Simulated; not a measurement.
# Magnetic state of GdSi2Rh2 from several starts, part 2 of 2

Aim: find out whether GdSi2Rh2 carries moments, and which collinear order costs least.

Plane-wave spin-polarised DFT; first run at PBEsol with U = 6 eV on Gd f; each input names its own settings.

So far, largest site moment (μB): step 2 (start 1: ferro +) 7.09; step 3 (order 2, typed as antiferro q=(0,0,1/2) +−) 7.11.

## (4) Start 3: antiferro q=(1/2,1/2,1/2) +−

Level of this step: PBEsol with U = 6 eV on Gd f; plane-wave spin-polarised DFT, collinear, default PAW files, self-consistent single point.

The density is converged from the given moments; the state reached depends on that start.

The cell is doubled to 10 atoms to hold this order.

This run holds the same structure in another cell (a 5.769 → 11.538 Å, b 5.769 → 10.013 Å, c 11.538 → 4.054 Å, α 138.9 → 90.0°, β 138.9 → 69.4°, γ 59.6 → 29.8°).

Input file input.yaml:

```yaml
crystal:
  lattice:
    - [-4.05424238, 4.05424238, 10.01273696]
    - [0.0, 0.0, 10.01273696]
    - [0.0, 4.05424238, 0.0]
  atoms:
    - { symbol: Gd, position: [0.0, 0.0, 0.0], spin: 7.0 }
    - { symbol: Gd, position: [0.5, 0.0, 0.0], spin: -7.0 }
    - { symbol: Si, position: [0.0, 0.62313372, 0.0] }
    - { symbol: Si, position: [0.5, 0.62313372, 0.0] }
    - { symbol: Si, position: [0.0, 0.37686628, 0.0] }
    - { symbol: Si, position: [0.5, 0.37686628, 0.0] }
    - { symbol: Rh, position: [0.0, 0.25, 0.5] }
    - { symbol: Rh, position: [0.5, 0.25, 0.5] }
    - { symbol: Rh, position: [0.5, 0.75, 0.5] }
    - { symbol: Rh, position: [0.0, 0.75, 0.5] }
magnetization:
  spin_polarized: true
kpoints:
  mp_grid: { grid: [7, 14, 14] }
hamiltonian:
  xc: pbesol
  hubbard: { sites: [{ species: Gd, l: f, u_eff: 6.0 }] }
scf:
  occupations: { method: fermi_dirac, width: 0.05 }
checkpoint:
  write: ground.run
  compress: false
  write_wavefunctions: false
  write_every: 100000
```

Started as:

```console
$ dft run input.yaml --threads 4 --pin off --max-ram 8192MiB --backend cpu --events-out ev --progress --plain --runs-dir out
```

Numbers of over 12 decimals in the logs are rounded to 6 here.

The log of the run:

```text
[...]
Crystal: 10 atoms, lattice volume = 164.578 Å³
Basis set: ecut = 420 eV, 3249 PW (Γ), FFT grids on a1−a2−a3, a2, a3
Bands: 81, of which v1, the nominal top of the filled ones, is band 60 counted from 1 (59 counted from 0)
Symmetry: 16 space group operations
[...]
k-points: 144 of 1372
[...]
Starting moments: Σ|m| = 14 μB on 2 of 10 sites
[...]
Free energy (F): -46308.214612 eV
[...]
Internal energy: -46308.181969 eV  (E = F + TS)
E sigma→0 (E₀):  -46308.198290 eV
Entropy (-TS):   -0.032643 eV (-3.264 meV/atom)
Fermi energy:    16.010804 eV
[...]
Occupation matrices written to <dir>
[key lines of the parts left out:]
SCF converged after 11 iterations
Magnetization: 0.0000 μB (60.0000 up, 60.0000 down)
```

Wall time 73 s (4 threads of Arm Neoverse V1, shared host); peak memory 3 GiB; 4.7 min of CPU time.

Site moment by atom:

| atom | site moment (μB) |
| --- | --- |
| Gd1 | 7.12 |
| Gd2 | -7.12 |
| Si3 | 0.00 |
| Si4 | 0.00 |
| Si5 | 0.00 |
| Si6 | 0.00 |
| Rh7 | 0.00 |
| Rh8 | 0.00 |
| Rh9 | 0.00 |
| Rh10 | 0.00 |

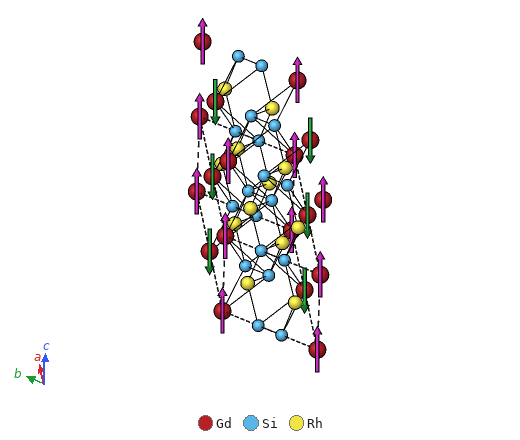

Site moment as arrows, the longest 7.12 μB. Up and down stand for the sign. Arrows give size and sign along the axis of quantisation, drawn up and down the page. The two directions have two colours. Bonds to atoms that aren't drawn are left out. 1×1×2 cells are drawn. Some periodic images of atoms are drawn too.

The run ends antiferromagnetic, with moments up to 7.12 μB, 2.25 meV an atom below the first run in free energy.

## (5) Order 4, typed as antiferro q=(0,1/2,0) +−

The cell is doubled to 10 atoms to hold this order.

This run holds the same structure in another cell (a 11.538 → 5.769 Å, b 10.013 → 11.538 Å, c 4.054 → 5.769 Å, α 90.0 → 138.9°, β 69.4 → 138.9°, γ 29.8 → 59.6°).

input.yaml, the sections that differ from step 4:

```yaml
crystal:
  lattice:
    - [-2.02712119, 2.02712119, 5.00636848]
    - [4.05424238, -4.05424238, 10.01273696]
    - [2.02712119, 2.02712119, -5.00636848]
  atoms:
    - { symbol: Gd, position: [0.0, 0.0, 0.0], spin: 7.0 }
    - { symbol: Gd, position: [0.0, 0.5, 0.0], spin: -7.0 }
    - { symbol: Si, position: [0.62313372, 0.31156686, 0.0] }
    - { symbol: Si, position: [0.62313372, 0.81156686, 0.0] }
    - { symbol: Si, position: [0.37686628, 0.18843314, 0.0] }
    - { symbol: Si, position: [0.37686628, 0.68843314, 0.0] }
    - { symbol: Rh, position: [0.75, 0.125, 0.5] }
    - { symbol: Rh, position: [0.75, 0.625, 0.5] }
    - { symbol: Rh, position: [0.25, 0.375, 0.5] }
    - { symbol: Rh, position: [0.25, 0.875, 0.5] }
kpoints:
  mp_grid: { grid: [14, 7, 14] }
# magnetization, hamiltonian, scf, checkpoint: as in step 4
```

The log of the run:

```text
[...]
Crystal: 10 atoms, lattice volume = 164.578 Å³
Basis set: ecut = 420 eV, 3227 PW (Γ), FFT grids on a1+a3, a2+2a3, a3
Bands: 81, of which v1, the nominal top of the filled ones, is band 60 counted from 1 (59 counted from 0)
Symmetry: 4 space group operations
[...]
k-points: 372 of 1372
[...]
Starting moments: Σ|m| = 14 μB on 2 of 10 sites
[...]
Free energy (F): -46308.188377 eV
[...]
Internal energy: -46308.148190 eV  (E = F + TS)
E sigma→0 (E₀):  -46308.168284 eV
Entropy (-TS):   -0.040187 eV (-4.019 meV/atom)
Fermi energy:    16.003970 eV
[...]
Occupation matrices written to <dir>
[key lines of the parts left out:]
SCF converged after 11 iterations
Magnetization: 0.0000 μB (60.0000 up, 60.0000 down)
```

The job ended after 3.2 min (4 threads; peak memory 6.1 GiB).

The run ends antiferromagnetic, with moments up to 7.08 μB, 0.369 meV an atom above the first run in free energy.

## (6) The states side by side

Lowest of the starts tried; no proof of the ground state. Ranking, by row:

| typed order | final state | order kept | energy over the lowest (meV an atom) | energy (meV a magnetic atom) | largest moment (μB) | net moment (μB a cell) | atoms |
| --- | --- | --- | --- | --- | --- | --- | --- |
| antiferro q=(1/2,1/2,1/2) +- | antiferromagnetic | yes | 0 | 0 | 7.117 | 0 | 10 |
| antiferro q=(0,0,1/2) +- | antiferromagnetic | yes | 0.992 | 4.96 | 7.106 | 0 | 10 |
| ferro + | ferromagnetic | yes | 2.254 | 11.27 | 7.09 | 7.233 | 5 |
| antiferro q=(0,1/2,0) +- | antiferromagnetic | yes | 2.623 | 13.12 | 7.081 | 0 | 10 |

## (7) Results

* lowest state found: antiferromagnetic (typed antiferro q=(1/2,1/2,1/2) +−)
* largest site moment in that state: 7.12 μB
* net moment a cell in that state: 0 μB
* next state: antiferromagnetic, 4.96 meV a magnetic atom higher

**Reading.** Of the runs that finished, the antiferromagnetic state from the start «antiferro q=(1/2,1/2,1/2) +−» lies lowest, with moments up to 7.12 μB, 5.0 meV a magnetic atom below the next, another antiferromagnetic state. The moments on Gd change by no more than 1 % between the orders, so they keep their size.

What this leaves open: Only free energies at a smearing of 0.05 eV are compared; with states at the Fermi level the differences shift at zero width. Only 4 distinct end states were reached, which is no proof of the ground state: further patterns and wavevectors are not in the ranking. The cell is a computed entry of a database, at its computed volume; whether it is the phase that this substance takes at low temperature was not checked, so the results belong to this structure alone. The 4f shell is half filled, so it carries no orbital moment to first order.

[Logs and program files are shortened in this print: banners, set-up blocks, solver, clock and traceback lines can be left out without a mark of their own.]

[Logs are printed without paths, hosts, clocks, repeated set-up lines and the standing remarks that a program may print on its own settings, such as how far it seeks lower states.]

[Hosts, paths, dates, database ids (printed as entryN), source tags and the programs' standing remarks are cut or masked in the printed files.]

[Where a cell is said to come from a database of computed structures, the database is the Materials Project.]
